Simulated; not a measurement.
**(BeO)4 cube (Be4O4): one molecule under many settings**

Aim: run (BeO)4 cube (Be4O4) under a spread of inputs, and see what each costs and gives.

The runs use an electronic-structure code, Gaussian basis; the settings change from run to run.

### Step 1. The relaxed structure

The geometry comes from an earlier relaxation with B3LYP-D4/def2-SVP; it is a stationary point, not always the lowest conformer.

8 atoms, charge 0, spin multiplicity 1.

Atoms are counted from 1 here; the program's logs count them from 0.

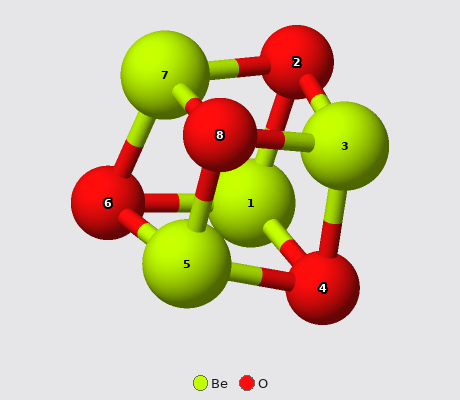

The structure; beryllium green, oxygen red; atoms are numbered from 1 in the order of the file.

### Step 2. revPBE0/cc-pVDZ

The input, in.yaml:

```yaml
crystal:
  periodic: [false, false, false]
  atoms:
    - {symbol: Be, position_ang: [-0.143681, -0.914662, 0.870374]}
    - {symbol: O, position_ang: [1.351157, -0.627515, 0.303494]}
    - {symbol: Be, position_ang: [0.789470, 0.889807, 0.446969]}
    - {symbol: O, position_ang: [-0.578470, 0.597774, 1.272617]}
    - {symbol: Be, position_ang: [-1.129322, 0.524485, -0.253679]}
    - {symbol: O, position_ang: [-0.944573, -1.064581, -0.534751]}
    - {symbol: Be, position_ang: [0.483529, -0.499631, -1.063661]}
    - {symbol: O, position_ang: [0.171879, 1.094323, -1.041353]}
basis:
  gaussian: {orbitals: cc-pVDZ}
hamiltonian: {xc: {name: revPBE0}}
output: {forces: true}
```

On the command line:

```console
$ dft run in.yaml --threads 4 --pin off --events-out ev --progress --plain --max-ram 3916MiB
```

The log of the run, shortened:

```text
Functional definition: revPBE0
  name "revPBE0"
  cite "Zhang & Yang, Phys. Rev. Lett. 80, 890 (1998) doi:10.1103/PhysRevLett.80.890"
  cite "Adamo & Barone, J. Chem. Phys. 110, 6158 (1999) doi:10.1063/1.478522"
  cite "Perdew, Burke & Ernzerhof, Phys. Rev. Lett. 77, 3865 (1996) doi:10.1103/PhysRevLett.77.3865"
[...]
1028 factors; integrals over basis functions are off by at most 1.9e-4 eV
[...]
mean field -9799.85109808 eV, -360.1378852768 hartree, gradient 1.0e-5 eV, S^2 0.000000; 0 other end points of the search recorded, 0 dependent functions left out
[...]
reference -9799.85114129 eV, -360.1378868647 hartree; 24, 24 occupied and 88, 88 virtual orbitals, 1028 factors
Total energy: -9799.85114129 eV, -360.1378868647 hartree
Atom 0 at    -0.143681    -0.914662     0.870374 Å, force     0.146081     0.929211    -0.884128 eV/Å
Atom 1 at     1.351157    -0.627515     0.303494 Å, force     0.115035    -0.053442     0.025897 eV/Å
Atom 2 at     0.789470     0.889807     0.446969 Å, force    -0.801883    -0.903987    -0.454179 eV/Å
Atom 3 at    -0.578470     0.597774     1.272617 Å, force    -0.049496     0.050917     0.108264 eV/Å
Atom 4 at    -1.129322     0.524485    -0.253679 Å, force     1.147242    -0.532769     0.257853 eV/Å
Atom 5 at    -0.944573    -1.064581    -0.534751 Å, force    -0.080289    -0.090772    -0.045591 eV/Å
Atom 6 at     0.483529    -0.499631    -1.063661 Å, force    -0.491482     0.507573     1.080497 eV/Å
Atom 7 at     0.171879     1.094323    -1.041353 Å, force     0.014792     0.093269    -0.088614 eV/Å
Dipole moment:     0.000003    -0.000002    -0.000004 e Å
```

It took 1.8 s on 4 threads of Arm Neoverse V1, shared host.

Largest force 1.291 eV/Å, dipole 0.00 D.

### Step 3. PBE/def2-TZVP

Options: atoms shaken by 0.03 Å, a point charge of 2.00 e beside it.

The input, in.yaml:

```yaml
crystal:
  periodic: [false, false, false]
  atoms:
    - {symbol: Be, position_ang: [-0.166192, -0.893250, 0.856339]}
    - {symbol: O, position_ang: [1.315072, -0.590003, 0.288899]}
    - {symbol: Be, position_ang: [0.778773, 0.901687, 0.438195]}
    - {symbol: O, position_ang: [-0.578825, 0.587308, 1.336204]}
    - {symbol: Be, position_ang: [-1.101585, 0.506026, -0.251749]}
    - {symbol: O, position_ang: [-0.938577, -1.036811, -0.557269]}
    - {symbol: Be, position_ang: [0.466423, -0.514761, -1.095888]}
    - {symbol: O, position_ang: [0.158456, 1.094977, -1.029782]}
basis:
  gaussian: {orbitals: def2-TZVP, point_charges: [{charge: 2.00, position_ang: [4.735, 0.031, 0.889]}]}
hamiltonian: {xc: {name: PBE}}
```

The command is unchanged.

The log of the run:

```text
Functional definition: PBE
  name "PBE"
  cite "Perdew, Burke & Ernzerhof, Phys. Rev. Lett. 77, 3865 (1996) doi:10.1103/PhysRevLett.77.3865"
  parent pbe
  parameter kappa = 0.804
  parameter beta = 0.06672455060314922
  exchange = pbe_x(kappa = kappa, mu = beta*pi^2/3)
  correlation = pbe_c(beta = beta)
1168 factors; their error is unknown
mean field evaluation 1: about -9772.4826 eV, gradient 1.2e2 eV
mean field evaluation 2: about -9510.9727 eV, gradient 3.2e2 eV
mean field evaluation 4: about -9793.0534 eV, gradient 4.6e1 eV
mean field evaluation 8: about -9796.8495 eV, gradient 4.2e-1 eV
mean field evaluation 16: about -9796.8402 eV, gradient 4.9e-4 eV
mean field -9796.84017034 eV, -360.0272357232 hartree, gradient 3.6e-5 eV, S^2 0.000000; 0 other end points of the search recorded, 0 dependent functions left out
reference -9796.84022950 eV, -360.0272378973 hartree; 24, 24 occupied and 176, 176 virtual orbitals, 1168 factors
Total energy: -9796.84022950 eV, -360.0272378973 hartree
```

Run time: 1.9 s. Hardware: 4 threads of Arm Neoverse V1, shared host.

### Step 4. PBE0/pcseg-2

Set apart from the defaults: atoms shaken by 0.15 Å, D4 dispersion, the search for lower states set to off.

The input, in.yaml:

```yaml
crystal:
  periodic: [false, false, false]
  atoms:
    - {symbol: Be, position_ang: [-0.472940, -0.823832, 0.918713]}
    - {symbol: O, position_ang: [1.804415, -0.616207, 0.129302]}
    - {symbol: Be, position_ang: [0.830651, 0.926058, 0.610557]}
    - {symbol: O, position_ang: [-0.751435, 0.193216, 1.515984]}
    - {symbol: Be, position_ang: [-1.208587, 0.694974, -0.341643]}
    - {symbol: O, position_ang: [-0.744297, -1.052924, -0.329548]}
    - {symbol: Be, position_ang: [0.737334, -0.376606, -1.161686]}
    - {symbol: O, position_ang: [-0.137289, 1.092663, -1.191832]}
basis:
  gaussian: {orbitals: pcseg-2}
hamiltonian: {xc: {name: PBE0}, dispersion: d4}
scf: {lower_state_search: off}
output: {forces: true}
```

The command is unchanged.

The log of the run, shortened:

```text
Functional definition: PBE0
  name "PBE0"
  cite "Adamo & Barone, J. Chem. Phys. 110, 6158 (1999) doi:10.1063/1.478522"
  cite "Perdew, Burke & Ernzerhof, Phys. Rev. Lett. 77, 3865 (1996) doi:10.1103/PhysRevLett.77.3865"
  parent pbe
[...]
1148 factors; their error is unknown
[...]
mean field -9789.30320633 eV, -359.7502574045 hartree, gradient 5.2e-6 eV, S^2 0.000000; 0 other end points of the search recorded, 0 dependent functions left out
[...]
reference -9789.30325237 eV, -359.7502590966 hartree; 24, 24 occupied and 156, 156 virtual orbitals, 1148 factors
Total energy: -9789.50927081 eV, -359.7578301345 hartree
Atom 0 at    -0.472940    -0.823832     0.918713 Å, force     4.454220   -10.588969    -1.073452 eV/Å
Atom 1 at     1.804415    -0.616207     0.129302 Å, force    -3.198574     4.360956    -1.330757 eV/Å
Atom 2 at     0.830651     0.926058     0.610557 Å, force    -0.450622    -4.377041    -1.287641 eV/Å
Atom 3 at    -0.751435     0.193216     1.515984 Å, force    -1.202265    15.183979     6.243561 eV/Å
Atom 4 at    -1.208587     0.694974    -0.341643 Å, force     0.786997    -4.324719     1.712322 eV/Å
Atom 5 at    -0.744297    -1.052924    -0.329548 Å, force    -1.815057    -1.357534    -9.216349 eV/Å
Atom 6 at     0.737334    -0.376606    -1.161686 Å, force    -1.437350    -0.157721     4.244696 eV/Å
Atom 7 at    -0.137289     1.092663    -1.191832 Å, force     2.862651     1.261048     0.707622 eV/Å
Dipole moment:    -0.389494     0.702191    -0.146488 e Å
Checks for a lower state left out: stability, starts, cluster_reference, orbital_swaps, neighbouring_geometries, increment
```

Wall time 2.4 s (4 threads of Arm Neoverse V1, shared host).

Largest force 16.461 eV/Å, dipole 3.92 D.

### Step 5. All runs side by side

| level | charge | multiplicity | geometry | functions | energy (eV) | time |
| --- | --- | --- | --- | --- | --- | --- |
| revPBE0/cc-pVDZ | 0 | 1 | relaxed | 112 | -9799.851 | 1.8 s |
| PBE/def2-TZVP | 0 | 1 | shaken, point charge | 200 | -9796.840 | 1.9 s |
| PBE0/pcseg-2 | 0 | 1 | shaken | 180 | -9789.509 | 2.4 s |

### Step 6. Results

| quantity | value |
| --- | --- |
| runs | 3 |
| quickest | revPBE0/cc-pVDZ, 1.8 s |
| slowest | PBE0/pcseg-2, 2.4 s |

In words: The runs differ in state or geometry as well as level, so their energies can't be set against each other. The times lie within a factor of two. At the B3LYP-D4/def2-SVP geometry and in the same state, the sound runs without point charges leave forces up to 1.29 eV/Å (revPBE0/cc-pVDZ), against 16.5 eV/Å where the atoms were moved.
